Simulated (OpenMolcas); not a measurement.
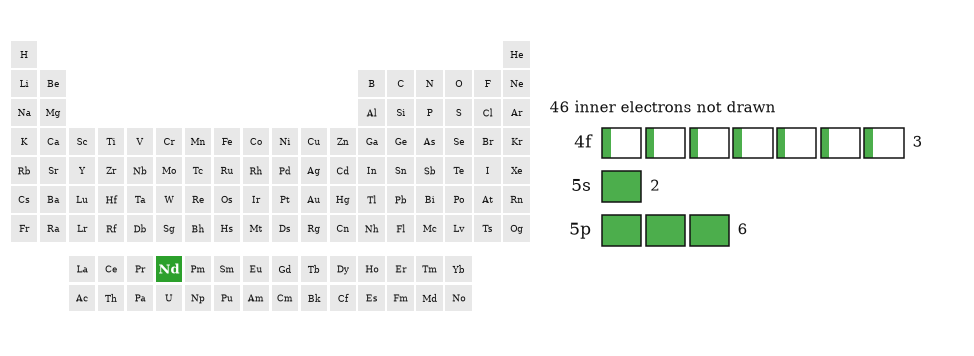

Left, the place of neodymium in the periodic table; right, the outer shells of the leading configuration of the lowest level: a box for each of the 2l + 1 orbitals, shaded by the share of the shell that is filled, with the electron count at the right.

## Multiconfigurational calculation: Nd³⁺ (part 1 of 2)

System: Nd³⁺, among 8 point charges of −2 e at 2.4 Å, hexagonal bipyramid (D6h), axial distortion 1.06, whose field is part of the energies.
Method: state-averaged CASSCF, active space 3 electrons in the shell 4f, basis ANO-RCC-VTZP, DKH2 scalar Hamiltonian, spin-orbit coupling by RASSI with atomic mean-field integrals (OpenMolcas).

### Input file
```
&GATEWAY
Coord
1

Nd 0.0 0.0 0.0
Basis=ANO-RCC-VTZP
Group=XYZ
NoMove
AngMom=0.0 0.0 0.0
AMFI
XField
4 Angstrom 0
2.400000 0.000000 0.000000 -2.000000
1.200000 2.078461 0.000000 -2.000000
1.200000 -2.078461 0.000000 -2.000000
0.000000 0.000000 2.544000 -2.000000
&SEWARD
&RASSCF
FileOrb=start.orb
Symmetry=2
Spin=4
nActEl=3 0 0
Inactive=15 12
Ras2=0 7
CIRoot=35 35 1
SDav=35
CIMx=300
Iter=120 100
PrWF=0.3
OrbListing=Nothing
MaxOrb=0
SupSym
0
1
21 13 14 15 16 17 18 19 29 30 31 32 33 34 35 36 37 38 39 40 41 42
>>> COPY $Project.JobIph JOB001
&RASSCF
FileOrb=start.orb
Symmetry=2
Spin=2
nActEl=3 0 0
Inactive=15 12
Ras2=0 7
CIRoot=112 112 1
SDav=112
CIMx=300
Iter=120 100
PrWF=0.3
OrbListing=Nothing
MaxOrb=0
CIOnly
SupSym
0
1
21 13 14 15 16 17 18 19 29 30 31 32 33 34 35 36 37 38 39 40 41 42
>>> COPY $Project.JobIph JOB002
&RASSI
NrOfJobIphs=2 35 89
1 2 3 4 5 6 7 8 9 10 11 12 13 14 15 16 17 18 19 20 21 22 23 24 25 26 27
28 29 30 31 32 33 34 35
1 2 3 4 5 6 7 8 9 10 11 12 13 14 15 16 17 18 19 20 21 22 23 24 25 26 27
28 29 30 31 32 33 34 35 36 37 38 39 40 41 42 43 44 45 46 47 48 49 50 51
52 53 54 55 56 57 58 59 60 61 62 63 64 65 66 67 68 69 70 71 72 73 74 75
76 77 78 79 80 81 82 83 84 85 86 87 88 89
IphNames
JOB001
JOB002
EJob
SpinOrbit
DIPRint=1.0
SOCoupling=1000.0
Subsets=2
Property=9
'ANGMOM' 1 'ANGMOM' 2 'ANGMOM' 3 'MLTPL  1' 1 'MLTPL  1' 2 'MLTPL  1' 3
'AMFI' 1 'AMFI' 2 'AMFI' 3
SOProperty=3
'ANGMOM' 1 'ANGMOM' 2 'ANGMOM' 3
```

The file start.orb holds starting orbitals from an earlier step. A driver script formed the levels outside the program, from RASSI's spin-orbit matrix and the active-space energies, averaged over the components of each term or state.

Command:
```bash
OMP_NUM_THREADS=1 MOLCAS_MEM=2252 MOLCAS_PROJECT=a pymolcas a.inp > a.log  # once for each step of the input, in one work folder
```

### Log (extracts)
```
--- SEWARD ---
Basis set label: ND.ANO-RCC...8S7P5D3F2G1H.

      Electronic valence basis set:
      ------------------
      Associated Effective Charge  60.000000 au
      Associated Actual Charge     60.000000 au
      Nuclear Model: Point charge

      Shell  nPrim  nBasis  Cartesian Spherical Contaminant
         s      25       8        X
         p      22       7        X
         d      15       5                 X
         f      11       3                 X
         g       4       2                 X
         h       2       1                 X
                  Relativistic Douglas-Kroll-Hess integrals:
                    - DKH order of Hamiltonian: 2
                    - DKH order of Properties : 0
                  Atomic mean-field integrals
--- RASSCF ---
Wave function specifications:
      -----------------------------

      Number of closed shell electrons          54
      Number of electrons in active shells       3
      Max number of holes in RAS1 space          0
      Max nr of electrons in RAS3 space          0
      Number of inactive orbitals               27
      Number of active orbitals                  7
      Number of secondary orbitals              70
      Spin quantum number                      1.5
      State symmetry                             2
Orbital specifications:
      -----------------------

      Symmetry species                           1   2
                                                ag  au
      Frozen orbitals                            0   0
      Inactive orbitals                         15  12
      Active orbitals                            0   7
      RAS1 orbitals                              0   0
      RAS2 orbitals                              0   7
      RAS3 orbitals                              0   0
      Secondary orbitals                        36  34
      Deleted orbitals                           0   0
      Number of basis functions                 51  53
      Number of CSFs                            35
      Number of root(s) required                35
      Iter CI   SX   CI       RASSCF       Energy    max ROT     max BLB   max BLB  Level Ln srch  Step   QN
          iter iter root      energy       change     param      element    value   shift minimum  type update
 Nr of preliminary CI iterations:   1
      Total energies have been shifted. Add                -9000.00 au
        1   1   17    0  -625.01594525    0.00E+00   1.04E-01*  10  23 2 -2.26E-01*  0.00   0.00    SX    NO
        2   1   22    0  -625.08622159   -7.03E-02*  1.28E-01*  13  27 1  9.69E-02*  0.00   0.00    SX    NO
        3   1   18    0  -625.08914715   -2.93E-03*  1.35E-01*  15  18 1  8.01E-02*  0.00   0.00    SX    NO
        4   1   21    0  -625.10232544   -1.32E-02*  1.35E-01*  15  18 1 -6.75E-02*  0.00   0.00    SX    NO
        5   1   18    0  -625.09852705    3.80E-03* -6.91E-02   15  18 1  8.06E-02*  0.00   0.50    SX   YES
        6   1   18    0  -625.12474434   -2.62E-02* -2.21E-02   10  23 2 -9.74E-03*  0.00   1.13    QN   YES
        7   1   17    0  -625.12588279   -1.14E-03*  7.64E-03   12  22 2  5.52E-03*  0.00   0.96    QN   YES
        8   1   16    0  -625.12603604   -1.53E-04* -3.63E-03   12  22 2  2.23E-03*  0.00   1.04    QN   YES
        9   1   15    0  -625.12606075   -2.47E-05* -4.84E-03   12  25 2  1.11E-03*  0.00   1.31    QN   YES
       10   1   15    0  -625.12607263   -1.19E-05*  3.58E-03   12  25 2  1.10E-03*  0.00   1.35    QN   YES
       11   1   14    0  -625.12607650   -3.87E-06* -3.92E-04   12  25 2  3.29E-04*  0.00   1.10    QN   YES
       12   1   13    0  -625.12607678   -2.78E-07*  8.20E-05   12  22 2 -5.73E-05   0.00   0.95    QN   YES
       13   1    9    0  -625.12607679   -1.24E-08*  2.14E-05   19  42 2 -1.24E-05   0.00   0.81    QN   YES
       14   1    7    0  -625.12607679   -1.19E-09   4.85E-06   11  21 2  2.16E-06   0.00   0.91    QN   YES
      Convergence after 14 iterations
       15   1    7    0  -625.12607679   -2.00E-11   4.85E-06   12  25 2  9.87E-07   0.00   0.91    QN   YES
      Natural orbitals and occupation numbers for root  1
      sym 2:   0.697538   0.697538   0.163190   0.799745   0.163190   0.264453   0.214345
      Natural orbitals and occupation numbers for root  2
      sym 2:   0.415600   0.554218   0.030181   0.820373   0.571005   0.428995   0.179627
      Natural orbitals and occupation numbers for root  3
      sym 2:   0.383266   0.644363   0.616734   0.775958   0.039702   0.224042   0.315935
::    RASSCF root number  1 Total energy:  -9625.19569935
::    RASSCF root number  2 Total energy:  -9625.19536340
::    RASSCF root number  3 Total energy:  -9625.19536340
::    RASSCF root number  4 Total energy:  -9625.19447280
::    RASSCF root number  5 Total energy:  -9625.19447280
::    RASSCF root number  6 Total energy:  -9625.19362678
::    RASSCF root number  7 Total energy:  -9625.19272944
::    RASSCF root number  8 Total energy:  -9625.19201364
::    RASSCF root number  9 Total energy:  -9625.19201364
::    RASSCF root number 10 Total energy:  -9625.19174802
::    RASSCF root number 11 Total energy:  -9625.19173424
::    RASSCF root number 12 Total energy:  -9625.19150242
::    RASSCF root number 13 Total energy:  -9625.19150242
::    RASSCF root number 14 Total energy:  -9625.13021748
::    RASSCF root number 15 Total energy:  -9625.12979706
::    RASSCF root number 16 Total energy:  -9625.12647782
::    RASSCF root number 17 Total energy:  -9625.12597640
::    RASSCF root number 18 Total energy:  -9625.12597640
::    RASSCF root number 19 Total energy:  -9625.12501203
::    RASSCF root number 20 Total energy:  -9625.12501203
::    RASSCF root number 21 Total energy:  -9625.12454210
::    RASSCF root number 22 Total energy:  -9625.08954729
::    RASSCF root number 23 Total energy:  -9625.08879319
::    RASSCF root number 24 Total energy:  -9625.08781972
::    RASSCF root number 25 Total energy:  -9625.08781971
::    RASSCF root number 26 Total energy:  -9625.08705719
::    RASSCF root number 27 Total energy:  -9625.08705719
::    RASSCF root number 28 Total energy:  -9625.08644185
::    RASSCF root number 29 Total energy:  -9625.08644185
::    RASSCF root number 30 Total energy:  -9625.08592467
--- RASSCF ---
Wave function specifications:
      -----------------------------

      Number of closed shell electrons          54
      Number of electrons in active shells       3
      Max number of holes in RAS1 space          0
      Max nr of electrons in RAS3 space          0
      Number of inactive orbitals               27
      Number of active orbitals                  7
      Number of secondary orbitals              70
      Spin quantum number                      0.5
      State symmetry                             2
Orbital specifications:
      -----------------------

      Symmetry species                           1   2
                                                ag  au
      Frozen orbitals                            0   0
      Inactive orbitals                         15  12
      Active orbitals                            0   7
      RAS1 orbitals                              0   0
      RAS2 orbitals                              0   7
      RAS3 orbitals                              0   0
      Secondary orbitals                        36  34
      Deleted orbitals                           0   0
      Number of basis functions                 51  53
      Number of CSFs                           112
      Number of root(s) required               112
      Iter CI   SX   CI       RASSCF       Energy    max ROT     max BLB   max BLB  Level Ln srch  Step   QN
          iter iter root      energy       change     param      element    value   shift minimum  type update
 Nr of preliminary CI iterations:   1
        1   1    0    0 -9625.02465945    0.00E+00   0.00E+00   16  32 2 -7.95E-03*  0.00   0.00    SX    NO
      Natural orbitals and occupation numbers for root  1
      sym 2:   0.451023   0.466648   0.466686   0.400366   0.464964   0.385742   0.364571
      Natural orbitals and occupation numbers for root  2
      sym 2:   0.466658   0.466677   0.464963   0.400366   0.451023   0.385742   0.364571
      Natural orbitals and occupation numbers for root  3
      sym 2:   0.445389   0.446705   0.409051   0.553668   0.375138   0.391126   0.378923
::    RASSCF root number  1 Total energy:  -9625.12809392
::    RASSCF root number  2 Total energy:  -9625.12809392
::    RASSCF root number  3 Total energy:  -9625.12750797
::    RASSCF root number  4 Total energy:  -9625.12750797
::    RASSCF root number  5 Total energy:  -9625.12719839
::    RASSCF root number  6 Total energy:  -9625.12717994
::    RASSCF root number  7 Total energy:  -9625.12713330
::    RASSCF root number  8 Total energy:  -9625.12711400
::    RASSCF root number  9 Total energy:  -9625.12711400
::    RASSCF root number 10 Total energy:  -9625.12709821
::    RASSCF root number 11 Total energy:  -9625.12709821
::    RASSCF root number 12 Total energy:  -9625.10816572
::    RASSCF root number 13 Total energy:  -9625.10816572
::    RASSCF root number 14 Total energy:  -9625.10655910
::    RASSCF root number 15 Total energy:  -9625.10641249
::    RASSCF root number 16 Total energy:  -9625.10497775
::    RASSCF root number 17 Total energy:  -9625.10497775
::    RASSCF root number 18 Total energy:  -9625.10392601
::    RASSCF root number 19 Total energy:  -9625.10392601
::    RASSCF root number 20 Total energy:  -9625.10347606
::    RASSCF root number 21 Total energy:  -9625.09886345
::    RASSCF root number 22 Total energy:  -9625.09826496
::    RASSCF root number 23 Total energy:  -9625.09826495
::    RASSCF root number 24 Total energy:  -9625.09688291
::    RASSCF root number 25 Total energy:  -9625.09688291
::    RASSCF root number 26 Total energy:  -9625.09520079
::    RASSCF root number 27 Total energy:  -9625.09504467
::    RASSCF root number 28 Total energy:  -9625.09314730
::    RASSCF root number 29 Total energy:  -9625.09314730
::    RASSCF root number 30 Total energy:  -9625.09112956
```

(Continued in part 2.) Outcome of the run: converged.

The OpenMolcas run behind this took 37 s of wall time on one thread of Intel Xeon Platinum 8488C (Sapphire Rapids). The host was shared with other jobs, which can slow a run.
